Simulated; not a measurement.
# Sharvin conductance of ThSi2 (P6/mmm)

Aim: how many channels does ThSi2 (P6/mmm) offer at the Fermi level, and how does that depend on direction?

Main program and level: unnamed code; plane-wave DFT, PBEsol, PAW files; ballistic transport by layer matching (Landauer), zero bias.

### 1. The structure

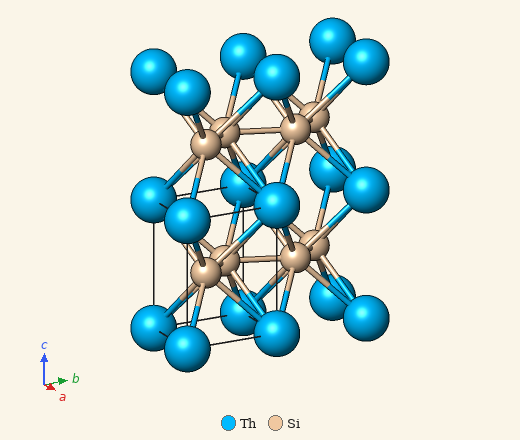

The cell as given, slightly off an axis (thorium blue, silicon light orange). 1×2×2 cells are drawn. Some periodic images of atoms are drawn too.

### 2. Ground state

A single point of the primitive cell comes first: the pressure and the density of states show where the cell and the Fermi level stand.

The input, input.yaml:

```yaml
crystal:
  lattice:
    - [4.1024896024, 0.0, 0.0]
    - [-2.0512448012, 3.5528602144, 0.0]
    - [0.0, 0.0, 4.19693016]
  atoms:
    - { symbol: Th, position: [0.0, 0.0, 0.0] }
    - { symbol: Si, position: [0.6666666667, 0.3333333333, 0.5] }
    - { symbol: Si, position: [0.3333333333, 0.6666666667, 0.5] }
hamiltonian:
  xc: pbesol
scf:
  occupations: { method: fermi_dirac, width: 0.05 }
kpoints:
  mp_grid: { grid: [12, 12, 10] }
output:
  dos: { projected: false, e_range: [-8, 6], de: 0.05 }
  forces: true
  stress: true
  write_potential: true
  write_density: true
  volumetric_format: npy
  elf: true
```

Started as:

```console
$ dft run input.yaml --threads 8 --pin off --max-ram 15360MiB --backend cpu --events-out ev --progress --plain --runs-dir out
```

Numbers of over 12 decimals in the logs are rounded to 6 here.

Log:

```text
Engine: dft, aarch64-unknown-linux-gnu
Pseudopotentials: kind: paw
Pseudopotential: Th, paw, valence charge 12, recommended cutoff 420 eV (normal), Th.paw
Pseudopotential: Si, paw, valence charge 4, recommended cutoff 420 eV (normal), Si.paw
Functional definition: PBEsol
  exchange = pbesol_x
  correlation = pbesol_c
Crystal: 3 atoms, lattice volume = 61.173 Å³
Basis set: ecut = 420 eV, 1191 PW (Γ), exchange–correlation on 60×60×60 points (8 copies of the dense FFT grid, shifted against one another)
Bands: 14, of which v1, the nominal top of the filled ones, is band 10 counted from 1 (9 counted from 0)
Symmetry: 24 space group operations
Space group: P6/mmm (ITA 191), of the structure as read, at distance tolerance 3.9e-5 Å
k-points: 114 of 1440
Non-local potential: Th, projectors of the file, l = 0: 3, l = 1: 2, l = 2: 2, l = 3: 3
Non-local potential: Si, projectors of the file, l = 0: 2, l = 1: 2, l = 2: 2
PAW form: soft (Blöchl's): semilocal exchange-correlation on the pseudo side does not see the compensation charge
PAW frozen core: Th, regenerated for the run's functional, and the local potential with it (the file was generated under x = pbe(κ = 0.804, μ = 0.219515), c = pbe(β = 0.066725))
PAW frozen core: Si, regenerated for the run's functional, and the local potential with it (the file was generated under x = pbe(κ = 0.804, μ = 0.219515), c = pbe(β = 0.066725))
PAW one-centre angular grid: Th, 590 points (default); XC on 64 Gauss nodes
PAW one-centre angular grid: Si, 110 points (default); XC on 64 Gauss nodes
Initial density: superposition of atomic densities (neutral atoms: chi_scale 0, normalization atom), corrected by the library's trained network
Initial wavefunctions: pseudopotential atomic-orbital guess
Functional: x = pbesol(κ = 0.804, μ = 0.123457), c = pbesol(β = 0.046)
SCF iter   1: F=—  HF=-14301.149195 eV  |F-HF|=—  |Δ(HF+E_count)|=         —  Δρ=3.84e-3  dr2=1.28e-2  ethr=1.77e-3  ⟨swp⟩=5.1  Hψ=20194  notcnv=0  defer=4
automatic band count: the SCF goes on with 18 bands, as 14 were too few: the levels above may hold too much charge
preconditioner: auto → none  [metal: Δε(μ)=0.004 eV  Ē_g=10.960 eV  σ=0.050 eV  W_gap=0.02  n_scr=8 (ndim 8)  ℏωp=20.1 eV  f_vac=0.000  D(μ)=1.71/eV (n_scr^D=8)  sad-step TF]
SCF iter   2: F=—  HF=-14301.146600 eV  |F-HF|=—  |Δ(HF+E_count)|=   2.59e-3  Δρ=2.24e-3  dr2=4.42e-3  ethr=6.41e-5  ⟨swp⟩=1.2  Hψ=2989  notcnv=0  defer=27
SCF iter   3: F=—  HF=-14301.146246 eV  |F-HF|=—  |Δ(HF+E_count)|=   3.54e-4  Δρ=1.35e-3  dr2=3.55e-3  ethr=2.21e-5  ⟨swp⟩=2.0  Hψ=3574  notcnv=0  defer=27
SCF iter   4: F=—  HF=-14301.145311 eV  |F-HF|=—  |Δ(HF+E_count)|=   9.35e-4  Δρ=1.93e-4  dr2=2.72e-5  ethr=1.77e-5  ⟨swp⟩=2.2  Hψ=3223  notcnv=0  defer=27
SCF iter   5: F=—  HF=-14301.145290 eV  |F-HF|=—  |Δ(HF+E_count)|=   2.15e-5  Δρ=7.21e-5  dr2=6.61e-6  ethr=1.36e-7  ⟨swp⟩=2.2  Hψ=3050  notcnv=0  defer=29
SCF iter   6: F=—  HF=-14301.145288 eV  |F-HF|=—  |Δ(HF+E_count)|=   1.60e-6  Δρ=3.26e-5  dr2=1.13e-6  ethr=3.30e-8  ⟨swp⟩=2.5  Hψ=2566  notcnv=0  defer=29
SCF iter   7: F=—  HF=-14301.145288 eV  |F-HF|=—  |Δ(HF+E_count)|=   2.49e-7  Δρ=1.40e-5  dr2=1.78e-7  ethr=5.65e-9  ⟨swp⟩=2.7  Hψ=2811  notcnv=0  defer=29
SCF iter   8: F=-14301.145288 eV  HF=-14301.145288 eV  |F-HF|=3.86e-10  |Δ(HF+E_count)|=   4.40e-8  Δρ=9.56e-7  dr2=5.90e-10  ethr=5.00e-10  ⟨swp⟩=12.3  Hψ=13575  notcnv=0
SCF 1 converged in 8 iterations: F = -14301.145288 eV  dr2 = 5.90e-10
  greatest PAW one-centre occupation: 0.978 electrons in one spin orbital (limit 2), on the Th atom at site 0 (counted from 0), in its partial waves of l = 0
SCF converged after 8 iterations
Free energy (F): -14301.145288 eV
Harris-Foulkes:  -14301.145288 eV  (|F-HF|=3.86e-10)
Internal energy: -14301.131455 eV  (E = F + TS)
E sigma→0 (E₀):  -14301.138371 eV
Entropy (-TS):   -0.013833 eV (-4.611 meV/atom)
Fermi energy:    13.153689 eV
--- Per-component energies (eV) ---
  E_band       = 25.131805
  E_kinetic    = 309.813122
  E_local      = -358.903090  (includes V_loc(G=0)·N_el)
  E_nonlocal   = 211.879899
  E_hartree    = 94.945260
  E_xc         = -497.740051
  E_vxc        = -274.671170  (∫ρ·V_xc dr)
  E_paw        = -12872.099619  (= ΣΔE_a)
  E_vpaw       = -52.877787  (= ΣTr[D̂ρ^β])
  E_aug_tail   = 0.000012  (compensation charges beyond the density's cutoff)
  E_ewald      = -1189.227438
  E_core_change = 0.200450  (= ΣΔE_core)
  E_smearing   = -0.013833  (= −TS)
  E_closure    = 0.000000  (closes the sum)
  Σ components = -14301.145288   (vs F -14301.145288, Δ=0.00e0)
--- Forces (eV/Å), atoms counted from 1 ---
  atom   1  Th    -0.00000000    -0.00000000     0.00000000
  atom   2  Si    -0.00000000    -0.00000000    -0.00000000
  atom   3  Si    -0.00000000     0.00000000     0.00000000
  max |Σ_I F_I| component: 1.11e-16 eV/Å
--- Stress (GPa, compression-positive) ---
       -2.099266       0.000000      -0.000000
        0.000000      -2.099266      -0.000000
       -0.000000      -0.000000      -4.020983
  P = ⅓ Tr σ = -2.7398 GPa (-27.398 kbar)
--- Band table (eV; the first three rows and the last of 114) ---
  k-point 0: bands = [... 6 lower, 9.6683, 10.9659, 11.0119, 11.2930, 13.4450, 13.4450, 14.8385, 14.8385, ... 4 higher]
  k-point 1: bands = [... 6 lower, 9.7139, 10.1346, 11.3632, 11.7236, 13.2158, 13.2158, 14.7087, 14.7087, ... 4 higher]
  k-point 2: bands = [... 6 lower, 9.8427, 9.8427, 11.5719, 12.4547, 12.7270, 12.7270, 14.3510, 14.3510, ... 4 higher]
  k-point 113: bands = [... 6 lower, 9.1392, 10.8392, 10.8392, 13.8874, 14.4622, 14.4622, 15.0726, 15.3817, ... 4 higher]
```

It took 3.7 s on 8 threads of Arm Neoverse N1, shared host; peak memory 0.48 GiB; 22 s of CPU time.

Reading the cycles: dr2 is the Hartree energy of the density residual (eV), the measure of convergence; HF is the Harris–Foulkes estimate of the energy, which meets the free energy F at convergence.

Numbers from this step:

| Property | Result |
| --- | --- |
| free energy | -14301.1453 eV |
| energy at zero smearing | -14301.1384 eV |
| Fermi energy | 13.15 eV |
| pressure | -2.740 GPa |

The density of states has structure finer than the step of the table below, so its rows give means over 0.5 eV, whole bins alone (the curve runs from -8 to 1.35 eV). Peaks (eV: height): -4.45: 2.91, -3.50: 1.63, -2.85: 3.08, -2.30: 3.61, -1.20: 1.03, -0.55: 3.21, 0.30: 2.51.

Cut short of the highest computed levels, where the bands run out. The density of states by energy, zero at the Fermi level; means over each step:

```tsv
energy (eV)	density of states (states/eV a cell)
-7.5	0.793
-7.0	0.560
-6.5	0.422
-6.0	0.360
-5.5	0.569
-5.0	0.700
-4.5	2.11
-4.0	1.27
-3.5	1.33
-3.0	1.98
-2.5	1.82
-2.0	2.01
-1.5	0.878
-1.0	1.08
-0.5	2.38
0.0	1.48
0.5	2.21
1.0	2.51
```

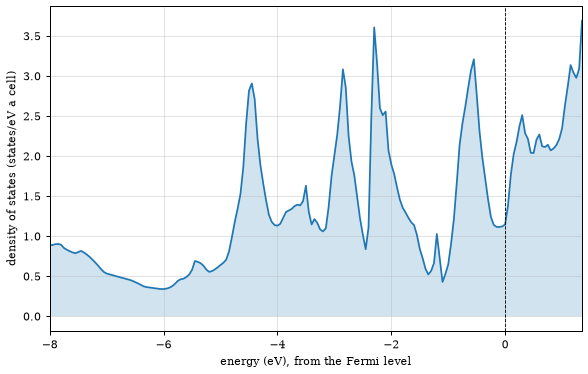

Density of states, plotted against energy.

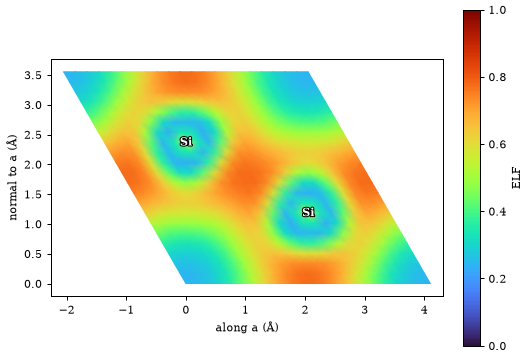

ELF in the ab plane at fractional z = 0.500, with atoms of Si within 0.2 Å of it. It is the smooth field of the valence electrons, not physical close to the nuclei.

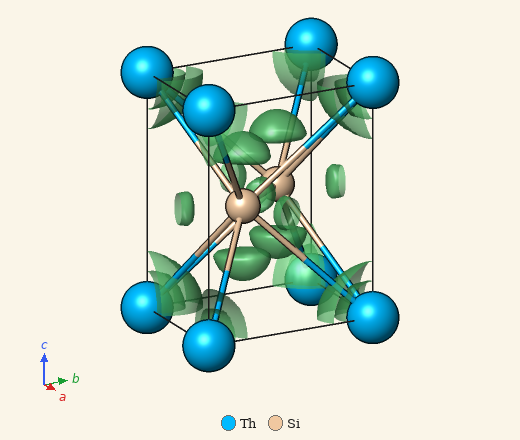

Surface of ELF = 0.76.

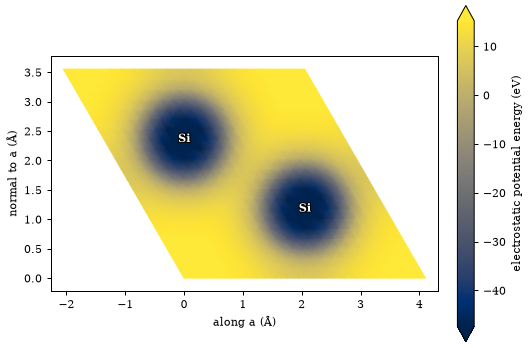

Electrostatic potential energy in the ab plane at fractional z = 0.500, with atoms of Si within 0.2 Å of it. With pseudopotentials it is smooth inside the atoms' cores, unlike the true potential.

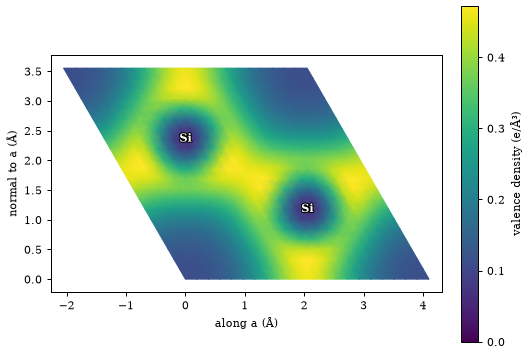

Valence density in the ab plane at fractional z = 0.500, with atoms of Si within 0.2 Å of it. It is the smooth field of the valence electrons, not physical close to the nuclei.

The pressure of -2.7 GPa shows that this functional would shrink the cell, by an amount that the stiffness sets; the lattice is kept as given.

### 3. Current along the normal of (001)

The cell is set up so that its first two vectors span the (001) plane. A perfect crystal passes every channel, so the count of right-moving states at the Fermi level is the result. The mesh across the current, 20×20, is finer than the density's, because channels open and close sharply across the zone. Energies from -0.27 to 0.27 eV in steps of 0.036 eV cover the slope of the Fermi function at 300 K, so the program can form a conductance.

input.yaml, the sections that differ from step 2:

```yaml
kpoints:
  mp_grid: { grid: [11, 11, 10] }
output:
  transmission:
    leads: [[0, 0]]
    kmesh: [20, 20]
    e_range: [-0.27, 0.27]
    de: 0.036
# crystal, hamiltonian, scf: as in step 2
```

Log:

```text
[...]
Crystal: 3 atoms, lattice volume = 61.173 Å³
Basis set: ecut = 420 eV, 1191 PW (Γ)
Bands: 14, of which v1, the nominal top of the filled ones, is band 10 counted from 1 (9 counted from 0)
Symmetry: 24 space group operations
[...]
k-points: 96 of 1210
[...]
SCF iter   1: F=—  HF=-14301.146977 eV  |F-HF|=—  |Δ(HF+E_count)|=         —  Δρ=3.85e-3  dr2=1.32e-2  ethr=1.77e-3  ⟨swp⟩=5.2  Hψ=17057  notcnv=0  defer=3
[...]
SCF iter   8: F=-14301.143118 eV  HF=-14301.143118 eV  |F-HF|=3.55e-10  |Δ(HF+E_count)|=   3.81e-8  Δρ=9.10e-7  dr2=5.41e-10  ethr=5.00e-10  ⟨swp⟩=5.7  Hψ=5445  notcnv=0
SCF 1 converged in 8 iterations: F = -14301.143118 eV  dr2 = 5.41e-10
[...]
transmission: 35 of 308 steps passed
transmission: 63 of 308 steps passed
[...]
transmission: 308 of 308 steps passed
SCF converged after 8 iterations
Free energy (F): -14301.143118 eV
[...]
Internal energy: -14301.129626 eV  (E = F + TS)
E sigma→0 (E₀):  -14301.136372 eV
Entropy (-TS):   -0.013492 eV (-4.497 meV/atom)
Fermi energy:    13.155793 eV
[...]
--- Band table (eV; the first three rows and the last of 96) ---
  k-point 0: bands = [... 6 lower, 9.6658, 10.9681, 11.0113, 11.2923, 13.4425, 13.4425, 14.8406, 14.8406, ... 4 higher]
  k-point 1: bands = [... 6 lower, 9.7114, 10.1356, 11.3625, 11.7240, 13.2131, 13.2131, 14.7108, 14.7108, ... 4 higher]
  k-point 2: bands = [... 6 lower, 9.8399, 9.8399, 11.5711, 12.4548, 12.7240, 12.7240, 14.3532, 14.3532, ... 4 higher]
  k-point 95: bands = [... 6 lower, 9.1080, 10.6148, 10.9609, 14.0109, 14.0932, 14.7201, 15.1258, 15.3468, ... 4 higher]
--- Transmission ---
  basis      : 121 plane waves across, 7 finite elements along
  points     : 44, standing for a mesh of 20 x 20
  filling    : by the input's occupations and mesh, since the crystals that have channels conduct as metals do. If one of these is a semiconductor, that mesh has misplaced its level
  energies   : 16 from -0.270000 to 0.270000 eV about the Fermi level, 0.036000 eV apart; the leads are filled to 0.000000 eV, and channels, transmission and decay are at 0.018000 eV
  crystal 0  : Th1Si2, at the sites [0, 0], period 4.1969 Å: whole cells are its period
    offset         : up to 0.0000 Å between an atom of the period and one for which it stands
    filled         : 0.2 meV under the level at which it is neutral
    channels       : 8.475000e-1 a spin
    conductance    : 4.6901e14 S/m² at 300 K; may be off by some 0.0 % by where its bands' edges are placed, 14.8 % from the k-mesh, 0.0 % from the distance to neutral
    slowest decay  : 0.0161 /Å at (0.3000, 0.0000)
```

It took 90 s on 8 threads; peak memory 0.6 GiB; 6.2 min of CPU time.

Numbers from this step:

- free energy: -14301.1431 eV
- energy at zero smearing: -14301.1364 eV
- Fermi energy: 13.16 eV
- cell area: 14.58 Å²
- ballistic conductance of the lead: 4.69e14 S/m²
- estimated errors of the lead's conductance: 0, 14.8, 0 % (band edges, k-mesh, distance from neutral)
- conductance of the lead as this run defines it: 0.8823 G₀

Per spin. The open channels, zone mean, lead by energy, zero at the Fermi level:

```tsv
energy (eV)	open channels, zone mean, lead
-0.270	0.983
-0.234	0.983
-0.198	0.938
-0.162	1.01
-0.126	0.998
-0.090	0.892
-0.054	0.802
-0.018	0.848
0.018	0.848
0.054	0.998
0.090	1.03
0.126	1.06
0.162	1.15
0.198	1.24
0.234	1.27
0.270	1.32
```

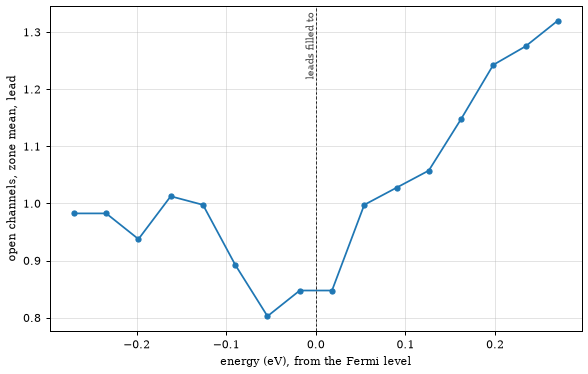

Open channels, zone mean, lead, plotted against energy.

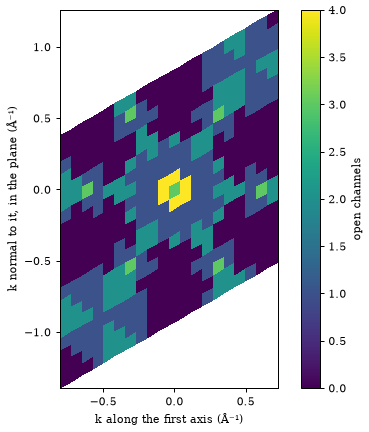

Open channels over k1 and k2. At -0.0180 eV from the Fermi level (the log's summary may quote the solved energy on the other side of it).

K parallel (0, 0); listed up to 1.5 Å⁻¹. Im kz of the slowest decaying states against energy, zero at the Fermi level:

```tsv
energy (eV)	decay 1 (Å⁻¹)	decay 2 (Å⁻¹)	decay 3 (Å⁻¹)
-0.270	0.0701	0.232	0.365
-0.234	0.0734	0.224	0.364
-0.198	0.0756	0.215	0.363
-0.162	0.0769	0.206	0.363
-0.126	0.0772	0.196	0.362
-0.090	0.0767	0.185	0.361
-0.054	0.0754	0.173	0.361
-0.018	0.0731	0.160	0.360
0.018	0.0698	0.146	0.359
0.054	0.0655	0.130	0.359
0.090	0.0599	0.111	0.358
0.126	0.0526	0.0871	0.357
0.162	0.0428	0.0529	0.356
0.198	0.0279	0.356	-
0.234	0.355	-	-
0.270	0.354	-	-
```

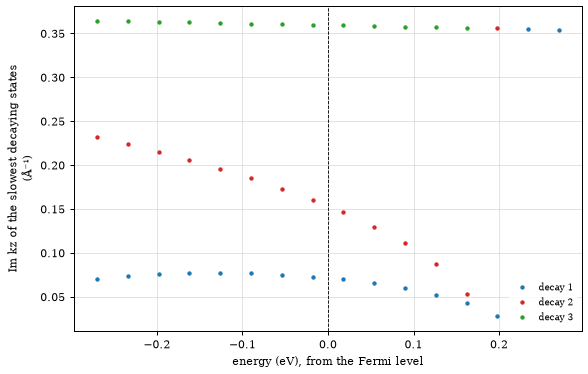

Im kz of the slowest decaying states against energy.

The program's largest error estimate for it is 15 %, from the k-mesh.

By hand: G/A = G0 N/A = 7.748×10⁻⁵ S × 0.8823 / 14.58×10⁻²⁰ m² = 0.469×10¹⁵ S/m², with N the thermal mean of the channels per spin.

[end of part 1 of 2]

[Logs are printed without paths, hosts, clocks, repeated set-up lines and the standing remarks that a program may print on its own settings, such as how far it seeks lower states.]

[Hosts, paths, dates, database ids (printed as entryN), source tags and the programs' standing remarks are cut or masked in the printed files.]
